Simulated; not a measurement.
**Angle-resolved view of the (001) face of hcp Re (6-atom slab)**

How far below the vacuum do the levels of the (001) face of hcp Re (6-atom slab) lie, and where along the normal do they sit? Spin–orbit coupling is left out of the bands unless a step names it.

Calculated with an electronic-structure code; DFT, PBEsol, plane-wave PAW, scalar-relativistic; PAW set soft_1.

## (1) The starting structure

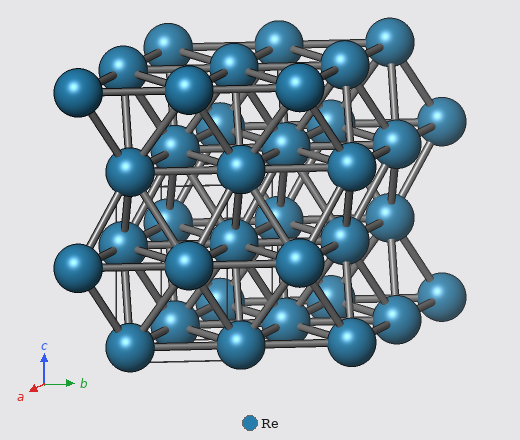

Start, viewed slightly off an axis; rhenium blue. 3×3×2 cells are drawn.

Structure file:

```cif
data_structure
_symmetry_space_group_name_H-M 'P6_3/mmc'
_symmetry_Int_Tables_number 194
_cell_length_a 2.7608
_cell_length_b 2.7608
_cell_length_c 4.4582
_cell_angle_alpha 90.000
_cell_angle_beta 90.000
_cell_angle_gamma 120.000
_cell_volume 29.43
loop_
_atom_site_label
_atom_site_type_symbol
_atom_site_symmetry_multiplicity
_atom_site_Wyckoff_symbol
_atom_site_fract_x
_atom_site_fract_y
_atom_site_fract_z
_atom_site_occupancy
Re1 Re 2 c 0.66667 0.33333 0.75000 1
```

## (2) The crystal that the slab is cut from

The crystal itself, as given and without relaxation, is the reference for what the surface changes.

Input file input.yaml:

```yaml
crystal:
  lattice:
    - [2.7608, 0.0, 0.0]
    - [-1.3804, 2.3909229348, 0.0]
    - [0.0, 0.0, 4.4582]
  atoms:
    - { symbol: Re, position: [0.6666666667, 0.3333333333, 0.75] }
    - { symbol: Re, position: [0.3333333333, 0.6666666667, 0.25] }
kpoints:
  mp_grid: { grid: [12, 12, 6] }
scf:
  occupations: { method: fermi_dirac, width: 0.05 }
  n_extra_bands: 4
hamiltonian:
  xc: pbesol
  pseudopotentials: { kind: paw, paw: { folder: soft_1 }, xc_functional: pbe }
output:
  forces: true
  stress: true
```

Started as:

```
> dft run input.yaml --threads 4 --pin off --max-ram 14336MiB --backend cpu --events-out ev --progress --plain --runs-dir out
```

Numbers of over 12 decimals in the logs are rounded to 6 here.

The program printed:

```text
scf.n_extra_bands = 4 over 15 filled bands (N_el = 30.0): the run solves 19 bands
Engine: dft, x86_64-unknown-linux-gnu
Pseudopotentials: kind: paw
Pseudopotential: Re, paw, valence charge 15, recommended cutoff 420 eV (normal), soft_1/Re.paw
Functional definition: PBEsol
  exchange = pbesol_x
  correlation = pbesol_c
Crystal: 2 atoms, lattice volume = 29.428 Å³
Basis set: ecut = 420 eV, 573 PW (Γ), exchange–correlation on 40×40×60 points (8 copies of the dense FFT grid, shifted against one another)
Bands: 19, of which v1, the nominal top of the filled ones, is band 15 counted from 1 (14 counted from 0)
Symmetry: 24 space group operations
Space group: P63/mmc (ITA 194), of the structure as read, at distance tolerance 3.1e-5 Å
k-points: 76 of 864
Non-local potential: Re, projectors of the file, l = 0: 3, l = 1: 2, l = 2: 2, l = 3: 1
PAW form: soft (Blöchl's): semilocal exchange-correlation on the pseudo side does not see the compensation charge
PAW frozen core: Re, regenerated for the run's functional, and the local potential with it (the file was generated under x = pbe(κ = 0.804, μ = 0.219515), c = pbe(β = 0.066725))
PAW one-centre angular grid: Re, 590 points (default); XC on 64 Gauss nodes
Initial density: superposition of atomic densities (chi_scale 0.1, normalization cell)
Initial wavefunctions: pseudopotential atomic-orbital guess
Functional: x = pbesol(κ = 0.804, μ = 0.123457), c = pbesol(β = 0.046)
SCF iter   1: F=—  HF=-21477.183843 eV  |F-HF|=—  |Δ(HF+E_count)|=         —  Δρ=6.24e-2  dr2=1.07e0  ethr=3.10e-3  ⟨swp⟩=4.9  Hψ=5864  notcnv=0
preconditioner: auto → none  [metal: Δε(μ)=0.074 eV  Ē_g=6.412 eV  σ=0.050 eV  W_gap=0.35  n_scr=8 (ndim 8)  ℏωp=25.6 eV  f_vac=0.000  D(μ)=1.48/eV (n_scr^D=22)  sad-step TF]
SCF iter   2: F=—  HF=-21476.890859 eV  |F-HF|=—  |Δ(HF+E_count)|=   2.93e-1  Δρ=3.64e-2  dr2=3.52e-1  ethr=3.10e-3  ⟨swp⟩=2.0  Hψ=2317  notcnv=0
SCF iter   3: F=—  HF=-21476.753810 eV  |F-HF|=—  |Δ(HF+E_count)|=   1.37e-1  Δρ=1.83e-3  dr2=3.63e-4  ethr=1.17e-3  ⟨swp⟩=3.0  Hψ=2802  notcnv=0
SCF iter   4: F=—  HF=-21476.754168 eV  |F-HF|=—  |Δ(HF+E_count)|=   3.58e-4  Δρ=1.91e-4  dr2=1.16e-5  ethr=1.21e-6  ⟨swp⟩=2.1  Hψ=2091  notcnv=0
SCF iter   5: F=—  HF=-21476.754164 eV  |F-HF|=—  |Δ(HF+E_count)|=   3.40e-6  Δρ=3.09e-5  dr2=1.96e-7  ethr=3.86e-8  ⟨swp⟩=2.0  Hψ=1953  notcnv=0
SCF iter   6: F=-21476.754164 eV  HF=-21476.754164 eV  |F-HF|=6.09e-9  |Δ(HF+E_count)|=   1.60e-9  Δρ=7.07e-6  dr2=1.14e-8  ethr=3.33e-10  ⟨swp⟩=4.0  Hψ=4598  notcnv=0
SCF 1 converged in 6 iterations: F = -21476.754164 eV  dr2 = 1.14e-8
  greatest PAW one-centre occupation: 0.999 electrons in one spin orbital (limit 2), on the Re atom at site 1 (counted from 0), in its partial waves of l = 0
SCF converged after 6 iterations
Free energy (F): -21476.754164 eV
Harris-Foulkes:  -21476.754164 eV  (|F-HF|=6.09e-9)
Internal energy: -21476.740954 eV  (E = F + TS)
E sigma→0 (E₀):  -21476.747559 eV
Entropy (-TS):   -0.013210 eV (-6.605 meV/atom)
Fermi energy:    23.835823 eV
--- Per-component energies (eV) ---
  E_band       = -146.796104
  E_kinetic    = 1046.243672
  E_local      = -1547.913954  (includes V_loc(G=0)·N_el)
  E_nonlocal   = 164.985276
  E_hartree    = 538.761934
  E_xc         = -708.694528
  E_vxc        = -580.297623  (∫ρ·V_xc dr)
  E_paw        = -17151.994906  (= ΣΔE_a)
  E_vpaw       = -307.336206  (= ΣTr[D̂ρ^β])
  E_aug_tail   = 0.000100  (compensation charges beyond the density's cutoff)
  E_ewald      = -3818.595200
  E_core_change = 0.466653  (= ΣΔE_core)
  E_smearing   = -0.013210  (= −TS)
  E_closure    = -0.000000  (closes the sum)
  Σ components = -21476.754164   (vs F -21476.754164, Δ=0.00e0)
--- Forces (eV/Å), atoms counted from 1 ---
  atom   1  Re     0.00000000    -0.00000000    -0.00000000
  atom   2  Re     0.00000000     0.00000000     0.00000000
  max |Σ_I F_I| component: 0.00e0 eV/Å
--- Stress (GPa, compression-positive) ---
       -4.624671       0.000000       0.000000
        0.000000      -4.624671      -0.000000
        0.000000      -0.000000      -2.532353
  P = ⅓ Tr σ = -3.9272 GPa (-39.272 kbar)
```

Run time: 6.4 s. Hardware: 4 threads of Intel Xeon at 2.50GHz (Skylake/Cascade Lake), shared host; peak memory 0.34 GiB; 6.5 s of CPU time.

In the SCF lines HF is the Harris–Foulkes energy and dr2 the Hartree energy of the density residual, in eV; the loop may stop once dr2 is under the threshold and the program's other checks hold. Hψ counts applications of the Hamiltonian.

Numbers from this step:

| Quantity | Value |
| --- | --- |
| free energy | -21476.7542 eV |
| energy at zero smearing | -21476.7476 eV |
| smearing term TS | 0.01321 eV |
| Fermi energy | 23.84 eV |
| symmetry operations | 24 |
| pressure | -3.927 GPa |

At this lattice the functional leaves a pressure of -3.9 GPa, which narrows the bands against the functional's own equilibrium.

The run ends at a pressure of -3.93 GPa.

## (3) Relaxing the atoms

System of this step: Re. The cell holds 6 atoms: 6 Re. Its edges and angles: a = 2.761 Å, b = 2.761 Å, c = 25.145 Å, α = 90.0°, β = 90.0°, γ = 120.0°. It derives from Re. How the cell was made: stoichiometric; both faces alike. Regions: L1, 1 atom (1 Re); L2, 1 atom (1 Re); L3, 1 atom (1 Re); mid, 1 atom (1 Re); rest, 2 atoms (2 Re). Vacuum lies along c.

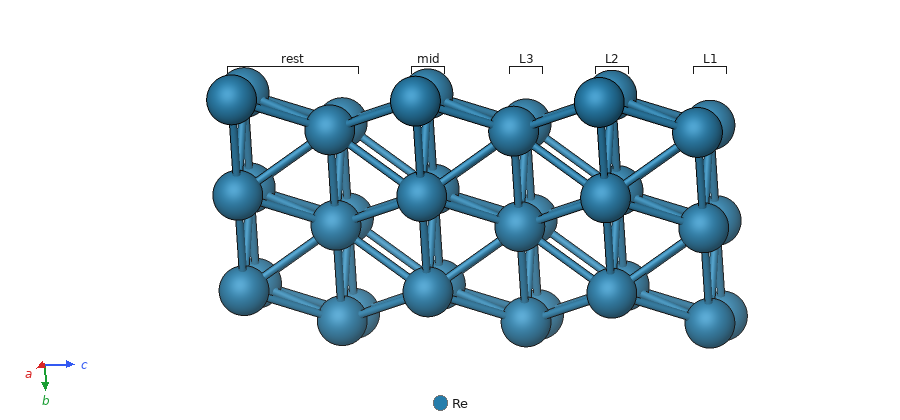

The cell of this step (rhenium blue). 2×3×1 cells are drawn.

The cut or typed positions aren't at rest, and spectra shift with geometry, so the relaxation comes first. 2 atoms are held to stand for the bulk.

Input file input.yaml:

```yaml
crystal:
  lattice:
    - [2.7608, 0.0, 0.0]
    - [-1.3804, 2.3909229348, 0.0]
    - [0.0, 0.0, 25.1455]
  atoms:
    - { symbol: Re, position: [0.333333333, 0.666666667, 0.721620171] }
    - { symbol: Re, position: [0.666666667, 0.333333333, 0.632972102] }
    - { symbol: Re, position: [0.333333333, 0.666666667, 0.544324034] }
    - { symbol: Re, position: [0.666666667, 0.333333333, 0.455675966] }
    - { symbol: Re, position: [0.333333333, 0.666666667, 0.367027898] }
    - { symbol: Re, position: [0.666666667, 0.333333333, 0.278379829] }
kpoints:
  mp_grid: { grid: [12, 12, 1] }
scf:
  occupations: { method: fermi_dirac, width: 0.05 }
  n_extra_bands: 8
hamiltonian:
  xc: pbesol
  pseudopotentials: { kind: paw, paw: { folder: soft_1 }, xc_functional: pbe }
output:
  forces: true
  write_potential: true
  volumetric_format: []
relax:
  f_tol: 0.03
  max_steps: 45
  constraints: [{ sites: [2, 3] }]
```

The program printed:

```text
[...]
Crystal: 6 atoms, lattice volume = 165.982 Å³
Basis set: ecut = 420 eV, 3235 PW (Γ), exchange–correlation on 40×40×360 points (8 copies of the dense FFT grid, shifted against one another)
Bands: 53, of which v1, the nominal top of the filled ones, is band 45 counted from 1 (44 counted from 0)
Symmetry: 12 space group operations
[...]
k-points: 19 of 144
[...]
SCF iter   1: F=—  HF=-64430.057657 eV  |F-HF|=—  |Δ(HF+E_count)|=         —  Δρ=5.17e-2  dr2=3.44e1  ethr=3.10e-3  ⟨swp⟩=9.0  Hψ=4766  notcnv=0
[...]
SCF iter   7: F=-64427.563636 eV  HF=-64427.563636 eV  |F-HF|=3.45e-7  |Δ(HF+E_count)|=   2.43e-5  Δρ=6.40e-5  dr2=1.05e-5  ethr=2.50e-8  ⟨swp⟩=12.9  Hψ=10315  notcnv=0
SCF 1 converged in 7 iterations: F = -64427.563636 eV  dr2 = 1.05e-5
[...]
relax step   1: F+E_penalty+E_count = -64427.56363598 eV  Δ(F+E_penalty+E_count) = +0.000e0 eV  max|allowed force component| = 1.364e0 eV/Å  Δτ_max = 0.0000 Å  (7 SCF iters, dr2 threshold 2.25e-5 eV, accepted)
[...]
SCF iter   1: F=—  HF=-64427.865045 eV  |F-HF|=—  |Δ(HF+E_count)|=         —  Δρ=1.93e-2  dr2=2.92e0  ethr=3.10e-3  ⟨swp⟩=6.5  Hψ=3010  notcnv=0
[...]
SCF iter   6: F=-64427.550818 eV  HF=-64427.550823 eV  |F-HF|=4.49e-6  |Δ(HF+E_count)|=   5.46e-6  Δρ=7.56e-5  dr2=1.46e-5  ethr=1.11e-7  ⟨swp⟩=12.7  Hψ=10841  notcnv=0
SCF 2 converged in 6 iterations: F = -64427.550818 eV  dr2 = 1.46e-5
[...]
relax step   2: F+E_penalty+E_count = -64427.55081821 eV  Δ(F+E_penalty+E_count) = +1.282e-2 eV  max|allowed force component| = 2.067e0 eV/Å  Δτ_max = 0.1948 Å  (6 SCF iters, dr2 threshold 1.00e-4 eV, rejected (line search))
iter 1 solved again at ethr=5.39e-4 eV; its pass at ethr=3.10e-3 eV (dr2=4.85e-1 eV) is discarded
[...]
SCF iter   8: F=-64427.776093 eV  HF=-64427.776093 eV  |F-HF|=9.85e-9  |Δ(HF+E_count)|=   9.81e-8  Δρ=2.46e-6  dr2=2.29e-8  ethr=1.11e-10  ⟨swp⟩=11.9  Hψ=8230  notcnv=0
SCF 3 converged in 8 iterations: F = -64427.776093 eV  dr2 = 2.29e-8
relax step   3: F+E_penalty+E_count = -64427.77609337 eV  Δ(F+E_penalty+E_count) = -2.125e-1 eV  max|allowed force component| = 1.583e-1 eV/Å  Δτ_max = 0.0949 Å  (8 SCF iters, accepted)
[...]
relax step   4: F+E_penalty+E_count = -64427.77698614 eV  Δ(F+E_penalty+E_count) = -8.928e-4 eV  max|allowed force component| = 8.630e-2 eV/Å  Δτ_max = 0.0179 Å  (6 SCF iters, dr2 threshold 1.57e-6 eV, accepted)
SCF iter   1: F=—  HF=-64427.778194 eV  |F-HF|=—  |Δ(HF+E_count)|=         —  Δρ=1.12e-3  dr2=2.07e-2  ethr=2.54e-4  ⟨swp⟩=2.1  Hψ=1532  notcnv=0  defer=24
[...]
SCF iter   6: F=-64427.777601 eV  HF=-64427.777601 eV  |F-HF|=3.97e-8  |Δ(HF+E_count)|=   1.79e-7  Δρ=4.53e-6  dr2=8.52e-8  ethr=1.11e-10  ⟨swp⟩=10.6  Hψ=8942  notcnv=0
SCF 5 converged in 6 iterations: F = -64427.777601 eV  dr2 = 8.52e-8
relax step   5: F+E_penalty+E_count = -64427.77760088 eV  Δ(F+E_penalty+E_count) = -6.147e-4 eV  max|allowed force component| = 1.386e-3 eV/Å  Δτ_max = 0.0089 Å  (6 SCF iters, accepted)
NSCF: frozen V_eff on 19 k-points
the band table was solved once a step of the walk had ended and its energy, with any forces and stress, was formed, with the checks that follow a solve (5267 applications of the Hamiltonian). They found nothing against the state; the energy, forces and stress were not computed again (output.eigenvalues in the input reference)
WARN: The output density's exchange-correlation potential varies sharply where the density is thin. Do not read a vacuum level from v_tot or v_xc, or from such a field of the output density. On a cell that repeats whose density bears no net charge and no dipole along the vacuum's axis use v_es (v_loc + v_h of the components); under efield.dipole_correction with no amplitude use v_es + v_field, which holds any externa [...]
SCF converged after 6 iterations
Free energy (F): -64427.777601 eV
[...]
Internal energy: -64427.729696 eV  (E = F + TS)
E sigma→0 (E₀):  -64427.753648 eV
Entropy (-TS):   -0.047905 eV (-7.984 meV/atom)
Fermi energy:    10.379756 eV
[...]
--- Forces (eV/Å), atoms counted from 1 ---
  atom   1  Re    -0.00000000     0.00000000    -0.00138582
  atom   2  Re     0.00000000    -0.00000000    -0.00079552
  atom   3  Re    -0.00000000     0.00000000    -0.76523110
  atom   4  Re     0.00000000    -0.00000000     0.76523110
  atom   5  Re     0.00000000     0.00000000     0.00079552
  atom   6  Re    -0.00000000    -0.00000000     0.00138582
  max |Σ_I F_I| component: 4.01e-17 eV/Å
--- Band table (eV; the first three rows and the last of 19) ---
  k-point 0: bands = [... 41 lower, 9.0002, 9.2168, 9.3262, 9.3262, 9.5601, 9.5601, 10.7103, 11.0145, ... 4 higher]
  k-point 1: bands = [... 41 lower, 9.1939, 9.2283, 9.3841, 9.5295, 9.6252, 9.7782, 10.3979, 10.4353, ... 4 higher]
  k-point 2: bands = [... 41 lower, 9.4448, 9.5229, 9.5661, 9.6835, 9.7824, 10.0448, 10.1324, 10.3721, ... 4 higher]
  k-point 18: bands = [... 41 lower, 8.8839, 8.8839, 10.3328, 10.3590, 11.1290, 12.3544, 12.9367, 12.9367, ... 4 higher]
--- Relaxed structure (5 steps of the walk, 4 accepted, 0 SCFs on fresh bases) ---
  F+E_penalty+E_count = -64427.77760088 eV   max|allowed force component| = 1.386e-3 eV/Å
  atoms:
    - { symbol: Re, position: [0.333333, 0.666667, 0.717874] }
    - { symbol: Re, position: [0.666667, 0.333333, 0.635021] }
    - { symbol: Re, position: [0.333333, 0.666667, 0.544324034] }
    - { symbol: Re, position: [0.666667, 0.333333, 0.455675966] }
    - { symbol: Re, position: [0.333333, 0.666667, 0.364979] }
    - { symbol: Re, position: [0.666667, 0.333333, 0.282126] }
```

Elapsed: 86 s, on 4 threads; peak memory 0.59 GiB; 2.2 min of CPU time.

Relaxation path:

```tsv
step	energy less that of the first step (eV)	largest force component (eV/Å)
1	0.0000	1.3638
2	0.0128	2.0672
3	-0.2125	0.1583
4	-0.2133	0.0863
5	-0.2140	0.0014
```

Relaxation step 2 was tried and not accepted.

Forces are held to the 12 operations that the run works with; a distortion that breaks them can't arise in this run.

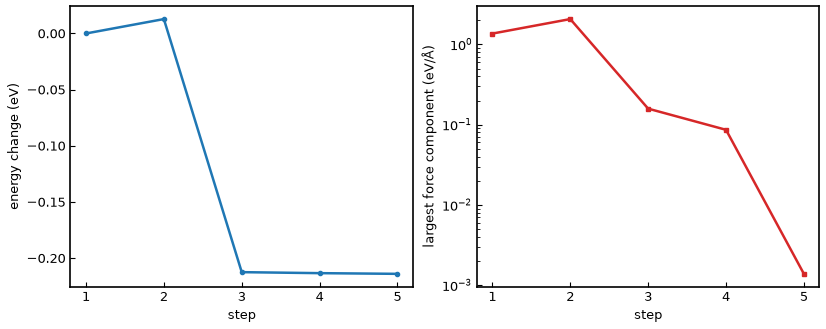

Energy and largest force along the relaxation.

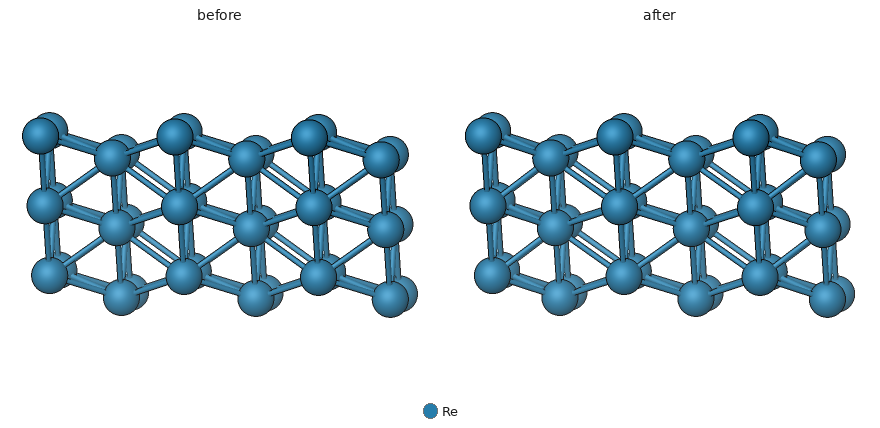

The structure before and after the relaxation, drawn at the same scale.

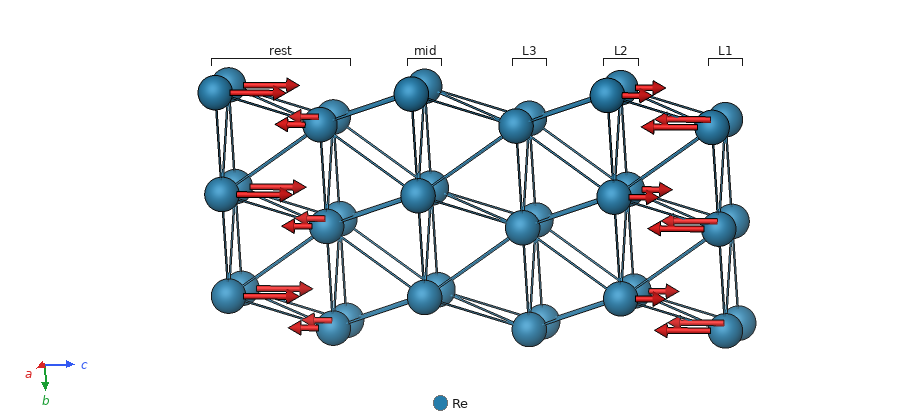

Displacements in the relaxation, exaggerated; the longest in the cell stands for 0.09 Å. 2×3×1 cells are drawn.

The atoms that moved most (Å):

```tsv
atom	dx	dy	dz	length
Re6	0.000	0.000	0.094	0.094
Re1	0.000	0.000	-0.094	0.094
Re2	0.000	0.000	0.052	0.052
Re5	0.000	0.000	-0.052	0.052
```

The relaxed structure:

```cif
data_structure
_symmetry_space_group_name_H-M 'P 1'
_symmetry_Int_Tables_number 1
_cell_length_a 2.7608
_cell_length_b 2.7608
_cell_length_c 25.1455
_cell_angle_alpha 90.000
_cell_angle_beta 90.000
_cell_angle_gamma 120.000
_cell_volume 165.98
loop_
_atom_site_label
_atom_site_type_symbol
_atom_site_fract_x
_atom_site_fract_y
_atom_site_fract_z
_atom_site_occupancy
Re1 Re 0.33333 0.66667 0.71787 1
Re2 Re 0.66667 0.33333 0.63502 1
Re3 Re 0.33333 0.66667 0.54432 1
Re4 Re 0.66667 0.33333 0.45568 1
Re5 Re 0.33333 0.66667 0.36498 1
Re6 Re 0.66667 0.33333 0.28213 1
```

Numbers from this step:

* free energy: -64427.7776 eV
* energy at zero smearing: -64427.7536 eV
* smearing term TS: 0.04791 eV
* Fermi energy: 10.38 eV
* symmetry operations: 12
* work function, upper face: 4.996 eV
* work function, lower face: 4.996 eV

The relaxation ends 36 meV an atom lower, with a largest force component of 0.0014 eV/Å on the free atoms.

[end of part 1 of 3]

[Logs are printed without paths, hosts, clocks, repeated set-up lines and the standing remarks that a program may print on its own settings, such as how far it seeks lower states.]

[Hosts, paths, dates, database ids (printed as entryN), source tags and the programs' standing remarks are cut or masked in the printed files.]

[Maps of the electrostatic potential energy from the program leave out the sawtooth potential of an applied field or a dipole correction, so their vacuum need not be flat; work functions include it.]
